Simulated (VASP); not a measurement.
# CsH: vacancies and antisites compared

Aim: formation energies of the vacancies and antisites of CsH, in the two limits of its composition. The start is a cell from a database of measured crystal structures.

Main program and level: VASP 6.6.1; PBEsol; plane waves and PAW (Cs_sv, H), in the first sound run; inputs show where later runs differ.

The database entry behind the starting cell differs from later determinations by our own check (0.1 to 0.3 % short, probably kX units), so it need not match the best structure at ambient conditions.

## (1) The host crystal

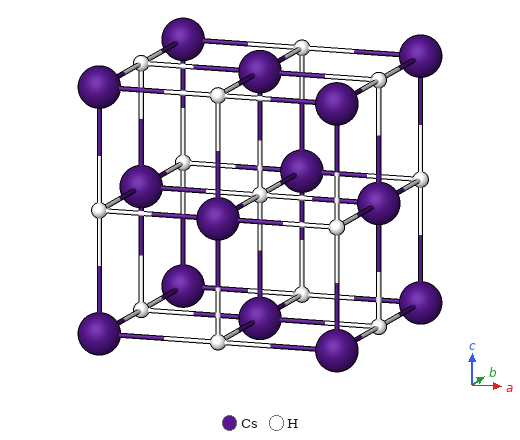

Start, viewed slightly off an axis; caesium purple, hydrogen white. This picture shows the conventional cell, with its axes. Some periodic images of atoms are drawn too.

## (2) The host at zero pressure

First cell and atoms are relaxed at a raised cutoff, so that later runs start from this functional's own cell.

File INCAR:

```
SYSTEM = CsH
PREC = Accurate
ENCUT = 350
EDIFF = 1E-06
NELM = 120
ISMEAR = 0
SIGMA = 0.05
LREAL = .FALSE.
ALGO = Normal
GGA = PS
NBANDS = 11
LORBIT = 11
LWAVE = .FALSE.
LCHARG = .FALSE.
KPAR = 8
IBRION = 2
NSW = 40
ISIF = 3
EDIFFG = -0.02
POTIM = 0.4
```

File POSCAR:

```
CsH
1.0
    0.0000000000      3.1880000000      3.1880000000
    3.1880000000      0.0000000000      3.1880000000
    3.1880000000      3.1880000000      0.0000000000
Cs H
1 1
Direct
    0.0000000000      0.0000000000      0.0000000000
    0.5000000000      0.5000000000      0.5000000000
```

File KPOINTS:

```
Automatic mesh
0
Gamma
5 5 5
0 0 0
```

PAW data sets: Cs_sv and H (PBE family, release 64).

On the command line:

```
> mpirun -np 8 vasp_std
```

Output:

```text
[banner, memory and clock lines left out]
running    8 mpi-ranks, on    1 nodes
 distrk:  each k-point on    1 cores,    8 groups
 distr:  one band on    1 cores,    1 groups

 POSCAR found type information on POSCAR CsH
 POSCAR found :  2 types and       2 ions
|                                                                             |
|           W    W    AA    RRRRR   N    N  II  N    N   GGGG   !!!           |
|           W    W   A  A   R    R  NN   N  II  NN   N  G    G  !!!           |
|           W    W  A    A  R    R  N N  N  II  N N  N  G       !!!           |
|           W WW W  AAAAAA  RRRRR   N  N N  II  N  N N  G  GGG   !            |
|           WW  WW  A    A  R   R   N   NN  II  N   NN  G    G                |
|           W    W  A    A  R    R  N    N  II  N    N   GGGG   !!!           |
|                                                                             |
|     For optimal performance we recommend to set                             |
|       NCORE = 2 up to number-of-cores-per-socket                            |
|     NCORE specifies how many cores store one orbital (NPAR=cpu/NCORE).      |
|     This setting can greatly improve the performance of VASP for DFT.       |
|     The default, NCORE=1 might be grossly inefficient on modern             |
|     multi-core architectures or massively parallel machines. Do your        |
|     Unfortunately you need to use the default for GW and RPA                |
|     calculations (for HF NCORE is supported but not extensively tested      |
|     yet).                                                                   |
|                                                                             |

|                                                                             |
|               ----> ADVICE to this user running VASP <----                  |
|                                                                             |
|     You enforced a specific xc type in the INCAR file but a different       |
|     [... a line on the potential file left out ...]
|     I HOPE YOU KNOW WHAT YOU ARE DOING!                                     |
|                                                                             |

 LDA part: xc-table for (Slater+PW92), standard interpolation
 POSCAR, INCAR and KPOINTS ok, starting setup
 FFT: planning ... GRIDC
 FFT: planning ... GRID_SOFT
 FFT: planning ... GRID
 WAVECAR not read
 entering main loop
       N       E                     dE             d eps       ncg     rms          rms(c)
DAV:   1     0.359580709504E+02    0.35958E+02   -0.34916E+03   220   0.573E+02
DAV:   2    -0.238734540724E+01   -0.38345E+02   -0.36900E+02   250   0.101E+02
DAV:   3    -0.528337557221E+01   -0.28960E+01   -0.28921E+01   265   0.310E+01
DAV:   4    -0.530650096329E+01   -0.23125E-01   -0.23124E-01   241   0.330E+00
DAV:   5    -0.530660753537E+01   -0.10657E-03   -0.10657E-03   269   0.232E-01    0.340E+00
DAV:   6    -0.468998255261E+01    0.61662E+00   -0.55388E-01   238   0.289E+00    0.143E+00
DAV:   7    -0.456574644116E+01    0.12424E+00   -0.50611E-01   243   0.266E+00    0.612E-01
DAV:   8    -0.458705819611E+01   -0.21312E-01   -0.59706E-02   235   0.109E+00    0.343E-01
DAV:   9    -0.458130803242E+01    0.57502E-02   -0.11381E-02   249   0.490E-01    0.345E-02
DAV:  10    -0.458154706744E+01   -0.23904E-03   -0.19132E-03   229   0.174E-01    0.316E-02
DAV:  11    -0.458161476712E+01   -0.67700E-04   -0.23175E-04   232   0.685E-02    0.188E-02
DAV:  12    -0.458160441217E+01    0.10355E-04   -0.39301E-05   252   0.306E-02    0.160E-03
DAV:  13    -0.458160529810E+01   -0.88593E-06   -0.46543E-06   226   0.918E-03
   1 F= -.45816053E+01 E0= -.45816053E+01  d E =-.458161E+01
 curvature:   0.00 expect dE= 0.000E+00 dE for cont linesearch  0.000E+00
 trial: gam= 0.00000 g(F)=  0.208E-62 g(S)=  0.457E-02 ort = 0.000E+00 (trialstep = 0.100E+01)
 search vector abs. value=  0.457E-02
 bond charge predicted
       N       E                     dE             d eps       ncg     rms          rms(c)
DAV:   1    -0.460043555532E+01   -0.18831E-01   -0.30599E-01   220   0.288E+00    0.502E-01
DAV:   2    -0.458899583640E+01    0.11440E-01   -0.14443E-02   220   0.602E-01    0.232E-01
DAV:   3    -0.458569976095E+01    0.32961E-02   -0.11351E-02   234   0.533E-01    0.516E-02
DAV:   4    -0.458569814766E+01    0.16133E-05   -0.60628E-05   240   0.576E-02    0.230E-02
DAV:   5    -0.458570451650E+01   -0.63688E-05   -0.13655E-05   229   0.210E-02    0.554E-03
DAV:   6    -0.458570399924E+01    0.51726E-06   -0.60470E-07   218   0.427E-03
   2 F= -.45857040E+01 E0= -.45857040E+01  d E =-.409870E-02
[...]
3 F= -.45910766E+01 E0= -.45910766E+01  d E =-.947130E-02
[...]
4 F= -.45854139E+01 E0= -.45854139E+01  d E =-.380858E-02
 curvature:  13.09 expect dE= 0.427E-01 dE for cont linesearch  0.427E-01
 ZBRENT: bracketing found
 ZBRENT: interpolating
 opt :   4.2512  next Energy=    -4.591752 (dE=-0.101E-01)
 bond charge predicted
       N       E                     dE             d eps       ncg     rms          rms(c)
DAV:   1    -0.475820007136E+01   -0.17279E+00   -0.33949E+00   220   0.946E+00    0.167E+00
DAV:   2    -0.462923659860E+01    0.12896E+00   -0.16453E-01   220   0.207E+00    0.775E-01
DAV:   3    -0.459192777838E+01    0.37309E-01   -0.12986E-01   226   0.182E+00    0.166E-01
DAV:   4    -0.459179178227E+01    0.13600E-03   -0.74922E-04   237   0.198E-01    0.771E-02
DAV:   5    -0.459180798774E+01   -0.16205E-04   -0.18260E-04   232   0.769E-02    0.190E-02
DAV:   6    -0.459180861011E+01   -0.62237E-06   -0.78958E-06   232   0.155E-02
   5 F= -.45918086E+01 E0= -.45918086E+01  d E =-.102033E-01
 curvature:  -0.21 expect dE=-0.138E-05 dE for cont linesearch -0.138E-05
 trial: gam=-0.03670 g(F)=  0.315E-65 g(S)=  0.666E-05 ort = 0.174E-03 (trialstep = 0.165E+01)
 search vector abs. value=  0.979E-08
 reached required accuracy - stopping structural energy minimisation
```

Wall time 4 s (8 MPI ranks of AMD EPYC 9R45, shared host); peak memory 1.2 GiB.

Lines that name or quote the potential files are left out of all logs, and their timing lines are given in words.

OUTCAR, selected parts (step 2):

```text
ion  position               nearest neighbor table
   1  0.000  0.000  0.000-
   2  0.500  0.500  0.500-

  LATTYP: Found a face centered cubic cell.
 ALAT       =     6.3760000000

 Subroutine GETGRP returns: Found 48 space group operations
 (whereof 48 operations were pure point group operations)

The static configuration has the point symmetry O_h .

 Found     10 irreducible k-points:

   k-points           NKPTS =     10   k-points in BZ     NKDIM =     10   number of bands    NBANDS=     11

   dimension x,y,z NGX =    28 NGY =   28 NGZ =   28
   dimension x,y,z NGXF=    56 NGYF=   56 NGZF=   56

   ENCUT  =  350.0 eV  25.72 Ry    5.07 a.u.   6.88  6.88  6.88*2*pi/ulx,y,z

   NELECT =      10.0000    total number of electrons

 k-points in reciprocal lattice and weights: Automatic mesh
   0.00000000  0.00000000  0.00000000       0.008
   0.20000000  0.00000000  0.00000000       0.064
   0.40000000  0.00000000  0.00000000       0.064
   0.20000000  0.20000000  0.00000000       0.048
   0.40000000  0.20000000  0.00000000       0.192
  -0.40000000  0.20000000  0.00000000       0.192
  -0.20000000  0.20000000  0.00000000       0.096
   0.40000000  0.40000000  0.00000000       0.048
  -0.40000000  0.40000000  0.00000000       0.096
  -0.40000000  0.40000000  0.20000000       0.192

 average (electrostatic) potential at core
       1 -50.4172       2 -32.2606

 E-fermi :   0.4522

 k-point     1 :       0.0000    0.0000    0.0000
  band No.  band energies     occupation
      1     -21.0894      2.00000
      2      -7.4511      2.00000
      3      -7.4511      2.00000
      4      -7.4511      2.00000
      5      -1.5400      2.00000
      6       5.5119      0.00000
      7       5.5119      0.00000
      8       5.5119      0.00000
      9       6.4521      0.00000
     10       7.4227      0.00000
    ...

 k-point     2 :       0.2000    0.0000    0.0000
  band No.  band energies     occupation
      1     -21.0540      2.00000
      2      -7.8534      2.00000
      3      -7.4911      2.00000
      4      -7.4911      2.00000
      5      -0.9024      2.00000
      6       4.3390      0.00000
      7       5.6547      0.00000
      8       5.6547      0.00000
      9       6.2388      0.00000
     10       6.9793      0.00000
    ...

 k-point     3 :       0.4000    0.0000    0.0000
  band No.  band energies     occupation
      1     -20.9956      2.00000
      2      -8.4015      2.00000
      3      -7.5539      2.00000
      4      -7.5539      2.00000
      5       0.1758      2.00000
      6       2.7319      0.00000
      7       5.1257      0.00000
      8       5.1257      0.00000
      9       7.3076      0.00000
     10       8.3613      0.00000
    ...

  Total       -0.0107219     -0.0107219     -0.0107219     -0.0000000     -0.0000000     -0.0000000
  in kB       -0.2843033     -0.2843033     -0.2843033     -0.0000000     -0.0000000     -0.0000000
  external PRESSURE =      -0.2843033 kB  Pullay stress =       0.0000000 kB

  energy-cutoff  :      350.00
  volume of cell :       60.42
      direct lattice vectors                 reciprocal lattice vectors
    -0.000000000  3.114509583  3.114509583    -0.160538918  0.160538918  0.160538918
     3.114509583  0.000000000  3.114509583     0.160538918 -0.160538918  0.160538918
     3.114509583  3.114509583  0.000000000     0.160538918  0.160538918 -0.160538918

 POSITION                                       TOTAL-FORCE (eV/Angst)
 -----------------------------------------------------------------------------------
      0.00000      0.00000      0.00000         0.000000     -0.000000     -0.000000
      3.11451      3.11451      3.11451         0.000000      0.000000      0.000000
 -----------------------------------------------------------------------------------
    total drift:                               -0.000000      0.000000      0.000000

  FREE ENERGIE OF THE ION-ELECTRON SYSTEM (eV)
  ---------------------------------------------------
  free  energy   TOTEN  =        -4.5918086101 eV

  energy  without entropy=       -4.5918086101  energy(sigma->0) =       -4.59180861

 reached required accuracy - stopping structural energy minimisation

 total charge
# of ion       s       p       d       tot
------------------------------------------
    1        1.860   4.681   0.041   6.582
    2        0.482   0.000   0.000   0.482
--------------------------------------------------
tot          2.342   4.681   0.041   7.064

[... 3 further parts left out ...]
```

CONTCAR:

```
CsH
   1.00000000000000
    -0.0000000000000000    3.1145095831628113    3.1145095831628113
     3.1145095831628113    0.0000000000000000    3.1145095831628113
     3.1145095831628113    3.1145095831628113    0.0000000000000000
  Cs              H
     1     1
Direct
     0.0000000000000000    0.0000000000000000    0.0000000000000000
     0.5000000000000000    0.5000000000000000    0.5000000000000000
```

The gap is read on the k-mesh alone, so it is an upper bound where the band edges lie off the mesh. The PAW data sets were made with PBE, which is usual practice but a small mismatch for other functionals. The run keeps the 48 symmetry operations of its start, so it cannot find a distortion of lower symmetry.

Relaxation path:

```csv
step,energy less that of the first step (eV),largest force (eV/Å),pressure (GPa),volume (Å³)
1,0.0000,0.0000,-0.69,64.80
2,-0.0041,0.0000,-0.55,63.75
3,-0.0095,0.0000,-0.20,61.51
4,-0.0038,0.0000,0.66,57.18
5,-0.0102,0.0000,-0.03,60.42
```

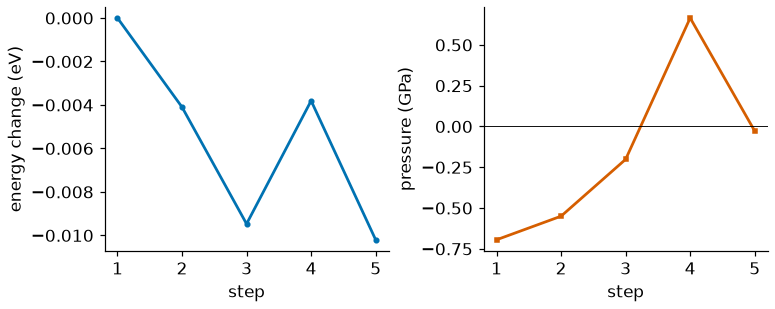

Energy and pressure along the relaxation.

```csv
"conventional cell, symmetrised",before,after,change
a (Å),6.376,6.229,-2.3 %
b (Å),6.376,6.229,-2.3 %
c (Å),6.376,6.229,-2.3 %
volume (Å³/atom),32.40,30.21,-6.8 %
```

The relaxed structure:

```
Cs H
1.0
     0.00000    3.11451    3.11451
     3.11451    0.00000    3.11451
     3.11451    3.11451    0.00000
Cs H
1 1
Direct
  0.00000 0.00000 0.00000
  0.50000 0.50000 0.50000
```

Numbers from this step:

```yaml
electronic_cycles: 40
electrons: 10
free_energy_toten: -4.592 eV
fermi_energy: 0.4522 eV
metallic: no
gap_on_the_k_mesh: 2.556 eV
least_direct_gap_on_the_k_mesh: 2.556 eV
```

The run ended after 5 ionic steps, 0.010 eV below its first step, once forces and stress met EDIFFG = -0.02.

## (3) Relax the host again, on a new basis

The volume changed by more than 5 %, so the plane waves of the start no longer fit; a second relaxation removes that error.

Edit INCAR of step 2 so:

```diff
@@ -16,3 +16,3 @@
 IBRION = 2
-NSW = 40
+NSW = 30
 ISIF = 3
```

File POSCAR:

```
CsH
1.0
    0.0000000000      3.1145095832      3.1145095832
    3.1145095832      0.0000000000      3.1145095832
    3.1145095832      3.1145095832      0.0000000000
Cs H
1 1
Direct
    0.0000000000      0.0000000000      0.0000000000
    0.5000000000      0.5000000000      0.5000000000
```

KPOINTS is that of step 2.

On the command line:

```
> mpirun -np 8 vasp_std
```

Output:

```text
[banner, memory and clock lines left out]
running    8 mpi-ranks, on    1 nodes
 distrk:  each k-point on    1 cores,    8 groups
 distr:  one band on    1 cores,    1 groups

 POSCAR found type information on POSCAR CsH
 POSCAR found :  2 types and       2 ions
 [... a notice as in an earlier step ...]

 [... a notice as in an earlier step ...]

 LDA part: xc-table for (Slater+PW92), standard interpolation
 POSCAR, INCAR and KPOINTS ok, starting setup
 FFT: planning ... GRIDC
 FFT: planning ... GRID_SOFT
 FFT: planning ... GRID
 WAVECAR not read
 entering main loop
       N       E                     dE             d eps       ncg     rms          rms(c)
DAV:   1     0.379722515538E+02    0.37972E+02   -0.34506E+03   220   0.562E+02
DAV:   2    -0.252287792660E+01   -0.40495E+02   -0.39261E+02   288   0.107E+02
DAV:   3    -0.531692835600E+01   -0.27941E+01   -0.27920E+01   279   0.309E+01
DAV:   4    -0.533350115178E+01   -0.16573E-01   -0.16572E-01   244   0.284E+00
DAV:   5    -0.533356496614E+01   -0.63814E-04   -0.63814E-04   272   0.180E-01    0.347E+00
DAV:   6    -0.470234430818E+01    0.63122E+00   -0.55757E-01   232   0.307E+00    0.147E+00
DAV:   7    -0.457110603078E+01    0.13124E+00   -0.50954E-01   243   0.280E+00    0.604E-01
DAV:   8    -0.459063171364E+01   -0.19526E-01   -0.59479E-02   237   0.114E+00    0.323E-01
DAV:   9    -0.458532884544E+01    0.53029E-02   -0.10745E-02   252   0.499E-01    0.325E-02
DAV:  10    -0.458552888039E+01   -0.20003E-03   -0.17497E-03   223   0.171E-01    0.297E-02
DAV:  11    -0.458558030707E+01   -0.51427E-04   -0.20413E-04   229   0.661E-02    0.188E-02
DAV:  12    -0.458556983857E+01    0.10468E-04   -0.37051E-05   244   0.311E-02    0.159E-03
DAV:  13    -0.458557061519E+01   -0.77662E-06   -0.43439E-06   237   0.887E-03
   1 F= -.45855706E+01 E0= -.45855706E+01  d E =-.458557E+01
 curvature:   0.00 expect dE= 0.000E+00 dE for cont linesearch  0.000E+00
 trial: gam= 0.00000 g(F)=  0.117E-64 g(S)=  0.234E-04 ort = 0.000E+00 (trialstep = 0.100E+01)
 search vector abs. value=  0.234E-04
 reached required accuracy - stopping structural energy minimisation
```

It took 1.6 s on 8 MPI ranks; peak memory 1 GiB; 8.5 s of CPU time.

From OUTCAR (step 3):

```text
  LATTYP: Found a face centered cubic cell.
 ALAT       =     6.2290191664

The static configuration has the point symmetry O_h .

 Found     10 irreducible k-points:

   ENCUT  =  350.0 eV  25.72 Ry    5.07 a.u.   6.72  6.72  6.72*2*pi/ulx,y,z

   NELECT =      10.0000    total number of electrons

 E-fermi :   0.4533

 k-point     1 :       0.0000    0.0000    0.0000
  band No.  band energies     occupation
      1     -21.0893      2.00000
      2      -7.4511      2.00000
      3      -7.4511      2.00000
      4      -7.4511      2.00000
      5      -1.5385      2.00000
      6       5.5126      0.00000
      7       5.5126      0.00000
      8       5.5126      0.00000
      9       6.4552      0.00000
     10       7.4230      0.00000
    ...

 k-point     2 :       0.2000    0.0000    0.0000
  band No.  band energies     occupation
      1     -21.0539      2.00000
      2      -7.8534      2.00000
      3      -7.4911      2.00000
      4      -7.4911      2.00000
      5      -0.9016      2.00000
      6       4.3406      0.00000
      7       5.6553      0.00000
      8       5.6553      0.00000
      9       6.2411      0.00000
     10       6.9795      0.00000
    ...

  Total       -0.0201228     -0.0201228     -0.0201228      0.0000000      0.0000000      0.0000000
  in kB       -0.5335810     -0.5335810     -0.5335810      0.0000000      0.0000000      0.0000000
  external PRESSURE =      -0.5335810 kB  Pullay stress =       0.0000000 kB

  energy-cutoff  :      350.00
  volume of cell :       60.42
      direct lattice vectors                 reciprocal lattice vectors
     0.000000000  3.114509583  3.114509583    -0.160538918  0.160538918  0.160538918
     3.114509583  0.000000000  3.114509583     0.160538918 -0.160538918  0.160538918
     3.114509583  3.114509583  0.000000000     0.160538918  0.160538918 -0.160538918

 POSITION                                       TOTAL-FORCE (eV/Angst)
 -----------------------------------------------------------------------------------
      0.00000      0.00000      0.00000         0.000000      0.000000      0.000000
      3.11451      3.11451      3.11451         0.000000      0.000000     -0.000000
 -----------------------------------------------------------------------------------
    total drift:                               -0.000000      0.000000      0.000000

  FREE ENERGIE OF THE ION-ELECTRON SYSTEM (eV)
  ---------------------------------------------------
  free  energy   TOTEN  =        -4.5855706152 eV

  energy  without entropy=       -4.5855706152  energy(sigma->0) =       -4.58557062

 total charge
# of ion       s       p       d       tot
------------------------------------------
    1        1.860   4.682   0.041   6.583
    2        0.482   0.000   0.000   0.482
--------------------------------------------------
tot          2.342   4.682   0.041   7.065

[... 6 parts as in an earlier step ...]

[... 5 further parts left out ...]
```

CONTCAR:

```
CsH
   1.00000000000000
     0.0000000000000000    3.1145095831999998    3.1145095831999998
     3.1145095831999998    0.0000000000000000    3.1145095831999998
     3.1145095831999998    3.1145095831999998    0.0000000000000000
  Cs              H
     1     1
Direct
     0.0000000000000000    0.0000000000000000    0.0000000000000000
     0.5000000000000000    0.5000000000000000    0.5000000000000000
```

Little changed from the start: no atom moved by 0.005 Å and no cell edge by 0.1 %.

This step gave:

```
electronic cycles              : 13
free energy (TOTEN)            : -4.586 eV
Fermi energy                   : 0.4533 eV
gap on the k-mesh              : 2.557 eV
least direct gap on the k-mesh : 2.557 eV
```

The start already met the threshold, so nothing moved.

(Part 1 of 10 ends here.)

[Lines on the potential files, build, host, timing and source positions are cut from VASP's logs without a mark.]

[Logs are printed without paths, hosts, clocks, repeated set-up lines and the standing remarks that a program may print on its own settings, such as how far it seeks lower states.]

[Hosts, paths, dates, database ids (printed as entryN), source tags and the programs' standing remarks are cut or masked in the printed files.]

[Runs that stopped without an error message from VASP are left out.]

[In band tables of VASP the shares of atoms and orbitals are scaled to a sum of 1 inside the atoms' spheres.]
